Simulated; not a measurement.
**KS (P-62m): relaxation for a chemical potential**

Wanted: KS (P-62m) at rest, in the settings of the defect cells.

Program: an electronic-structure code. Level of theory: plane-wave PAW DFT, PBEsol; relaxation of a reference phase for chemical potentials; PAW set soft_1. Results are calculated unless marked as measured.

**1. The structure**

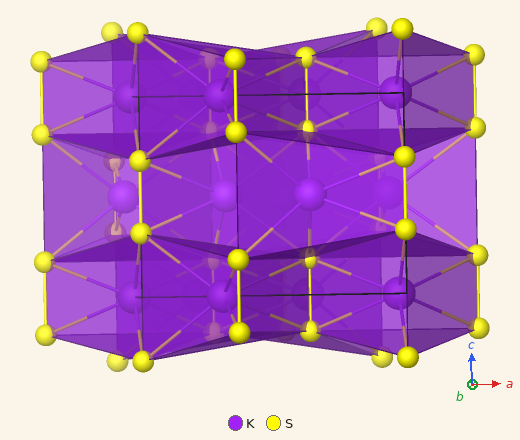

The starting structure, seen slightly off an axis (potassium purple, sulfur yellow). Some periodic images of atoms are drawn too.

**2. Reference phase**

Lattice and positions are set free, within the symmetry that the program keeps.

File pbesol/input.yaml:

```yaml
crystal:
  lattice:
    - [8.5125437, 0.0, 0.0]
    - [-4.2562719, 7.3720791, 0.0]
    - [0.0, 0.0, 5.8461401]
  atoms:
    - { symbol: K, position: [0.0, 0.64213592, 0.5] }
    - { symbol: K, position: [0.35786408, 0.35786408, 0.5] }
    - { symbol: K, position: [0.64213592, 0.0, 0.5] }
    - { symbol: K, position: [0.0, 0.30714325, 0.0] }
    - { symbol: K, position: [0.69285675, 0.69285675, 0.0] }
    - { symbol: K, position: [0.30714325, 0.0, 0.0] }
    - { symbol: S, position: [0.66666667, 0.33333333, 0.18223921] }
    - { symbol: S, position: [0.66666667, 0.33333333, 0.81776079] }
    - { symbol: S, position: [0.33333333, 0.66666667, 0.81776079] }
    - { symbol: S, position: [0.33333333, 0.66666667, 0.18223921] }
    - { symbol: S, position: [0.0, 0.0, 0.68097611] }
    - { symbol: S, position: [0.0, 0.0, 0.31902389] }
basis:
  ecutwfc: 420
  xc_grid: 2
hamiltonian:
  xc: pbesol
  pseudopotentials: { kind: paw, paw: { folder: soft_1 }, xc_functional: pbe }
kpoints:
  mp_grid: { grid: [4, 4, 5] }
scf:
  occupations: { method: fermi_dirac, width: 0.01 }
  max_iter: 150
output:
  forces: true
  stress: true
relax:
  f_tol: 0.01
  max_steps: 60
  cell: {}
checkpoint:
  write: "../pbesol.run"
  compress: false
  write_wavefunctions: false
  write_every: 100000
```

The run is started by

```bash
$ dft run input.yaml --threads 4 --pin off --max-ram 15073MiB --backend cpu --events-out ev --progress --plain --runs-dir out
```

Numbers of over 12 decimals in the logs are rounded to 6 here.

What it wrote:

```text
[... repeated set-up lines and file paths are left out, and long positions are rounded to six places ...]
Engine: dft, x86_64-unknown-linux-gnu
Pseudopotentials: kind: paw
Pseudopotential: K, paw, valence charge 9, recommended cutoff 420 eV (normal), soft_1/K.paw
Pseudopotential: S, paw, valence charge 6, recommended cutoff 420 eV (normal), soft_1/S.paw
Functional definition: PBEsol
  exchange = pbesol_x
  correlation = pbesol_c
Crystal: 12 atoms, lattice volume = 366.875 Å³
Basis set: ecut = 420 eV, 7201 PW (Γ), exchange–correlation on 120×120×80 points (8 copies of the dense FFT grid, shifted against one another)
Bands: 57, of which v1, the nominal top of the filled ones, is band 45 counted from 1 (44 counted from 0)
Symmetry: 12 space group operations
Space group: P-62m (ITA 189), of the structure as read, at distance tolerance 7.2e-5 Å
k-points: 12 of 80 (time reversal used)
Non-local potential: K, projectors of the file, l = 0: 3, l = 1: 2, l = 2: 2
Non-local potential: S, projectors of the file, l = 0: 2, l = 1: 2, l = 2: 1
PAW form: soft (Blöchl's): semilocal exchange-correlation on the pseudo side does not see the compensation charge
PAW frozen core: K, regenerated for the run's functional, and the local potential with it (the file was generated under x = pbe(κ = 0.804, μ = 0.219515), c = pbe(β = 0.066725))
PAW frozen core: S, regenerated for the run's functional, and the local potential with it (the file was generated under x = pbe(κ = 0.804, μ = 0.219515), c = pbe(β = 0.066725))
PAW one-centre angular grid: K, 110 points (default); XC on 64 Gauss nodes
PAW one-centre angular grid: S, 110 points (default); XC on 64 Gauss nodes
Initial density: superposition of atomic densities (chi_scale 0.1, normalization cell, long waves kept (reshape's long-wave potential 0.00 eV rms))
Initial wavefunctions: pseudopotential atomic-orbital guess
Functional: x = pbesol(κ = 0.804, μ = 0.123457), c = pbesol(β = 0.046)
SCF iter   1: F=—  HF=-14419.704104 eV  |F-HF|=—  |Δ(HF+E_count)|=         —  Δρ=3.79e-2  dr2=7.81e0  ethr=3.10e-3  ⟨swp⟩=8.6  Hψ=3427  notcnv=0  defer=12
preconditioner: auto → Resta (q_TF=auto, 2.159 Å⁻¹)  ε∞=2.7  [insulator: Δε(μ)=1.541 eV  Ē_g=13.019 eV  σ=0.010 eV  W_gap=1.00  n_scr=58 (ndim 8)  ℏωp=17.1 eV  f_vac=0.000  D(μ)=0.00/eV (n_scr^D=0)  ε∞_Penn≈2.7]
SCF iter   2: F=—  HF=-14417.211198 eV  |F-HF|=—  |Δ(HF+E_count)|=    2.49e0  Δρ=1.58e-2  dr2=1.13e0  ethr=3.10e-3  ⟨swp⟩=3.4  Hψ=1456  notcnv=0  defer=36
SCF iter   3: F=—  HF=-14416.904070 eV  |F-HF|=—  |Δ(HF+E_count)|=   3.07e-1  Δρ=4.93e-3  dr2=1.22e-1  ethr=1.26e-3  ⟨swp⟩=4.0  Hψ=1370  notcnv=0  defer=36
SCF iter   4: F=—  HF=-14416.935199 eV  |F-HF|=—  |Δ(HF+E_count)|=   3.11e-2  Δρ=9.86e-4  dr2=7.81e-3  ethr=1.35e-4  ⟨swp⟩=3.8  Hψ=1394  notcnv=0  defer=36
SCF iter   5: F=—  HF=-14416.945710 eV  |F-HF|=—  |Δ(HF+E_count)|=   1.05e-2  Δρ=2.84e-4  dr2=5.49e-4  ethr=8.67e-6  ⟨swp⟩=4.8  Hψ=1395  notcnv=0  defer=36
SCF iter   6: F=—  HF=-14416.947360 eV  |F-HF|=—  |Δ(HF+E_count)|=   1.65e-3  Δρ=6.51e-5  dr2=2.82e-5  ethr=6.10e-7  ⟨swp⟩=3.2  Hψ=1298  notcnv=0  defer=36
SCF iter   7: F=—  HF=-14416.947110 eV  |F-HF|=—  |Δ(HF+E_count)|=   2.50e-4  Δρ=2.42e-5  dr2=2.26e-6  ethr=3.13e-8  ⟨swp⟩=2.0  Hψ=1260  notcnv=0  defer=36
SCF iter   8: F=—  HF=-14416.947115 eV  |F-HF|=—  |Δ(HF+E_count)|=   4.32e-6  Δρ=5.99e-6  dr2=1.66e-7  ethr=2.52e-9  ⟨swp⟩=2.0  Hψ=1116  notcnv=0  defer=36
SCF iter   9: F=-14416.947115 eV  HF=-14416.947115 eV  |F-HF|=1.57e-8  |Δ(HF+E_count)|=   1.59e-7  Δρ=1.35e-6  dr2=9.00e-9  ethr=1.11e-10  ⟨swp⟩=5.0  Hψ=2280  notcnv=0
SCF 1 converged in 9 iterations: F = -14416.947115 eV  dr2 = 9.00e-9
  greatest PAW one-centre occupation: 0.987 electrons in one spin orbital (limit 2), on the K atom at site 2 (counted from 0), in its partial waves of l = 0
relax step   1: F+E_penalty+E_count = -14416.94711482 eV  Δ(F+E_penalty+E_count) = +0.000e0 eV  max|allowed force component| = 1.190e-1 eV/Å  Δτ_max = 0.0000 Å  P = -0.544 GPa  Ω = 366.875 Å³  (9 SCF iters, dr2 threshold 1.00e-7 eV, accepted)
[... the SCF cycles and remarks between the steps are left out from here to the last step ...]
relax step   2: F+E_penalty+E_count = -14416.96989147 eV  Δ(F+E_penalty+E_count) = -2.278e-2 eV  max|allowed force component| = 4.142e-2 eV/Å  Δτ_max = 0.0123 Å  P = -0.239 GPa  Ω = 359.699 Å³  energy of the carried Pulay correction = +3.633e-4 eV  (5 SCF iters, dr2 threshold 9.90e-7 eV, accepted)
relax step   3: F+E_penalty+E_count = -14416.97595215 eV  Δ(F+E_penalty+E_count) = -6.061e-3 eV  max|allowed force component| = 7.400e-3 eV/Å  Δτ_max = 0.0125 Å  P = +0.028 GPa  Ω = 353.945 Å³  energy of the carried Pulay correction = +6.598e-4 eV  (6 SCF iters, dr2 threshold 1.55e-7 eV, accepted)
relax step   4: F+E_penalty+E_count = -14416.97607813 eV  Δ(F+E_penalty+E_count) = -1.260e-4 eV  max|allowed force component| = 4.805e-3 eV/Å  Δτ_max = 0.0036 Å  P = +0.009 GPa  Ω = 354.123 Å³  energy of the carried Pulay correction = +6.505e-4 eV  (7 SCF iters, accepted)
Initial wavefunctions: pseudopotential atomic-orbital guess (no wavefunctions were taken with the density)
iter 1 solved again at ethr=9.49e-7 eV; its pass at ethr=3.10e-3 eV (dr2=8.54e-4 eV) is discarded
SCF iter   1: F=—  HF=-14416.975868 eV  |F-HF|=—  |Δ(HF+E_count)|=         —  Δρ=1.89e-5  dr2=2.51e-7  ethr=9.49e-7  ⟨swp⟩=7.0  Hψ=5636  notcnv=0  defer=2
eigensolver tolerance schedule: the retry pair's looser diagonalisation over-reported the residual by 3397.34 of it (diagonalisation noise at an unbounded share of the residual, at the tolerance the schedule requests for it); [...]
SCF iter   2: F=—  HF=-14416.975512 eV  |F-HF|=—  |Δ(HF+E_count)|=   3.56e-4  Δρ=1.04e-5  dr2=8.84e-8  ethr=2.79e-10  ⟨swp⟩=4.0  Hψ=1713  notcnv=0  defer=1
SCF iter   3: F=—  HF=-14416.975512 eV  |F-HF|=—  |Δ(HF+E_count)|=   1.39e-7  Δρ=5.87e-6  dr2=2.03e-8  ethr=9.83e-11  ⟨swp⟩=2.4  Hψ=784  notcnv=0  defer=1
SCF iter   4: F=—  HF=-14416.975512 eV  |F-HF|=—  |Δ(HF+E_count)|=   7.60e-8  Δρ=6.52e-7  dr2=2.57e-9  ethr=2.25e-11  ⟨swp⟩=2.1  Hψ=1161  notcnv=0
SCF iter   5: F=—  HF=-14416.975512 eV  |F-HF|=—  |Δ(HF+E_count)|=  8.22e-10  Δρ=2.50e-7  dr2=3.38e-10  ethr=2.86e-12  ⟨swp⟩=2.0  Hψ=789  notcnv=0
SCF iter   6: F=-14416.975512 eV  HF=-14416.975512 eV  |F-HF|=3.64e-11  |Δ(HF+E_count)|=  8.73e-11  Δρ=1.14e-7  dr2=5.29e-11  ethr=1.00e-12  ⟨swp⟩=5.0  Hψ=2264  notcnv=0
SCF 5 converged in 6 iterations: F = -14416.975512 eV  dr2 = 5.29e-11
relax step   5: F+E_penalty+E_count = -14416.97551240 eV  Δ(F+E_penalty+E_count) = +5.657e-4 eV  max|allowed force component| = 4.993e-3 eV/Å  Δτ_max = 0.0000 Å  P = +0.008 GPa  Ω = 354.123 Å³  stress off target by 1.15e-2 GPa  SCF on the basis re-selected at this cell (its energy is not comparable with the rows above)  (6 SCF iters)
basis re-selected at this cell: Δ(F+E_penalty+E_count) = +5.657e-4 eV, ΔP = -0.001 GPa vs the last step (what re-selecting the basis moved, of the pressure what is left beyond the Pulay correction that the steps carried, after the strain that the cell walked [...]
SCF converged after 6 iterations
Free energy (F): -14416.975512 eV
Harris-Foulkes:  -14416.975512 eV  (|F-HF|=3.64e-11)
Internal energy: -14416.975512 eV  (E = F + TS)
E sigma→0 (E₀):  -14416.975512 eV
Fermi energy:    4.540541 eV
--- Per-component energies (eV) ---
  E_band       = -684.675047
  E_kinetic    = 2165.438525
  E_local      = -4431.414141  (includes V_loc(G=0)·N_el)
  E_nonlocal   = 288.758958
  E_hartree    = 1506.657137
  E_xc         = -1332.729668
  E_vxc        = -1483.417986  (∫ρ·V_xc dr)
  E_paw        = -8125.581241  (= ΣΔE_a)
  E_vpaw       = -237.354742  (= ΣTr[D̂ρ^β])
  E_aug_tail   = -0.000026  (compensation charges beyond the density's cutoff)
  E_ewald      = -4489.124063
  E_core_change = 1.019008  (= ΣΔE_core)
  E_smearing   = -0.000000  (= −TS)
  E_closure    = -0.000000  (closes the sum)
  Σ components = -14416.975512   (vs F -14416.975512, Δ=0.00e0)
--- Forces (eV/Å), atoms counted from 1 ---
  atom   1  K     -0.00055997     0.00096990     0.00000000
  atom   2  K     -0.00055997    -0.00096990     0.00000000
  atom   3  K      0.00111994     0.00000000     0.00000000
  atom   4  K      0.00140442    -0.00243253    -0.00000000
  atom   5  K      0.00140442     0.00243253    -0.00000000
  atom   6  K     -0.00280885    -0.00000000     0.00000000
  atom   7  S     -0.00000000     0.00000000     0.00354377
  atom   8  S      0.00000000     0.00000000    -0.00354377
  atom   9  S      0.00000000    -0.00000000    -0.00354377
  atom  10  S     -0.00000000     0.00000000     0.00354377
  atom  11  S     -0.00000000     0.00000000     0.00499278
  atom  12  S      0.00000000     0.00000000    -0.00499278
  max |Σ_I F_I| component: 2.09e-18 eV/Å
--- Stress (GPa, compression-positive) ---
        0.011538       0.000000      -0.000000
        0.000000       0.011538       0.000000
       -0.000000       0.000000       0.001800
  P = ⅓ Tr σ = 0.0083 GPa (0.083 kbar)
--- Relaxed structure (4 steps of the walk, 4 accepted, 1 SCFs on fresh bases) ---
  F+E_penalty+E_count = -14416.97551240 eV   max|allowed force component| = 4.993e-3 eV/Å   (the final SCF, on the basis selected at the relaxed cell)
  cell:  # Å, volume = 354.1225 Å³
    - [8.453105, 2.8665945477565364e-8, 0]
    - [-4.226552, 7.320604, 0]
    - [0, 0, 5.722561]
  atoms:
    - { symbol: K, position: [0, 0.644183, 0.5] }
    - { symbol: K, position: [0.355817, 0.355817, 0.5] }
    - { symbol: K, position: [0.644183, 0, 0.5] }
    - { symbol: K, position: [0, 0.309511, 0] }
    - { symbol: K, position: [0.690489, 0.690489, 0] }
    - { symbol: K, position: [0.309511, -1.0161210721693275e-19, 0] }
    - { symbol: S, position: [0.666667, 0.333333, 0.186637] }
    - { symbol: S, position: [0.666667, 0.333333, 0.813363] }
    - { symbol: S, position: [0.333333, 0.666667, 0.813363] }
    - { symbol: S, position: [0.333333, 0.666667, 0.186637] }
    - { symbol: S, position: [0, 0, 0.685423] }
    - { symbol: S, position: [0, 0, 0.314577] }
```

It took 13 s on 4 threads of Intel Xeon Platinum 8488C (Sapphire Rapids), shared host; peak memory 0.85 GiB; 47 s of CPU time.

Step by step:

| step | energy less that of the first step (eV) | largest force component (eV/Å) | pressure (GPa) | volume (Å³) |
| --- | --- | --- | --- | --- |
| 1 | 0.0000 | 0.1190 | -0.54 | 366.88 |
| 2 | -0.0228 | 0.0414 | -0.24 | 359.70 |
| 3 | -0.0288 | 0.0074 | 0.03 | 353.94 |
| 4 | -0.0290 | 0.0048 | 0.01 | 354.12 |
| 5* | -0.0284 | 0.0050 | 0.01 | 354.12 |

Relaxation steps marked * repeat the geometry before them on a plane-wave basis chosen anew for their cell, so energy and pressure can jump there.

The run keeps the 12 symmetry operations that it works with, so distortions that break them were not tested.

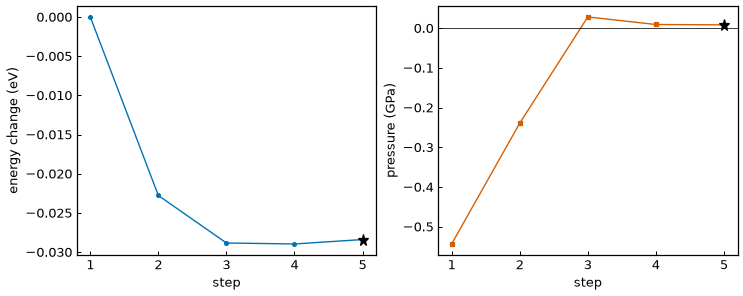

Energy and pressure along the relaxation. Stars mark steps on a basis chosen anew.

| conventional cell, symmetrised | before | after | change |
| --- | --- | --- | --- |
| a (Å) | 8.513 | 8.453 | -0.7 % |
| b (Å) | 8.513 | 8.453 | -0.7 % |
| c (Å) | 5.846 | 5.723 | -2.1 % |
| volume (Å³/atom) | 30.57 | 29.51 | -3.5 % |

The atoms that moved most (Å, as changes of fractional coordinates times the final cell):

| atom | dx | dy | dz | length |
| --- | --- | --- | --- | --- |
| S11 | 0.000 | 0.000 | 0.025 | 0.025 |
| S12 | 0.000 | 0.000 | -0.025 | 0.025 |
| S7 | 0.000 | 0.000 | 0.025 | 0.025 |
| S10 | 0.000 | 0.000 | 0.025 | 0.025 |
| S9 | 0.000 | 0.000 | -0.025 | 0.025 |
| S8 | 0.000 | 0.000 | -0.025 | 0.025 |
| K6 | 0.020 | 0.000 | 0.000 | 0.020 |
| K4 | -0.010 | 0.017 | 0.000 | 0.020 |

Final coordinates:

```
K S
1.0
     8.45310    0.00000    0.00000
    -4.22655    7.32060    0.00000
     0.00000    0.00000    5.72256
K S
6 6
Direct
  0.00000 0.64418 0.50000
  0.35582 0.35582 0.50000
  0.64418 0.00000 0.50000
  0.00000 0.30951 0.00000
  0.69049 0.69049 0.00000
  0.30951 0.00000 0.00000
  0.66667 0.33333 0.18664
  0.66667 0.33333 0.81336
  0.33333 0.66667 0.81336
  0.33333 0.66667 0.18664
  0.00000 0.00000 0.68542
  0.00000 0.00000 0.31458
```

Numbers from this step:

| Quantity | Value |
| --- | --- |
| energy per atom on the program's zero | -1201.4146 eV |

The relaxation ends with a largest force component of 0.0050 eV/Å and a pressure of 0.01 GPa.

**3. Results**

| Quantity | Value |
| --- | --- |
| formation energy from K (bcc) and S (Pnnm) | -0.960 eV/atom |
| volume per atom, start and end | 30.57 and 29.51 Å³ |
| cell vectors at the end, lengths | 8.453, 8.453, 5.723 Å |

In words: The cell shrank by 3.5 % in volume. First to last step the energy falls by 0.028 eV, across changes of basis; the largest move, 0.025 Å, is that of S11 and 5 other atoms alike. The energy per atom is on the program's own zero and has a meaning only in differences between runs alike.

[Logs are printed without paths, hosts, clocks, repeated set-up lines and the standing remarks that a program may print on its own settings, such as how far it seeks lower states.]

[Elemental Th, Pa, Ac and Ra were run at their measured lattice, without relaxation.]

[Hosts, paths, dates, database ids (printed as entryN), source tags and the programs' standing remarks are cut or masked in the printed files.]
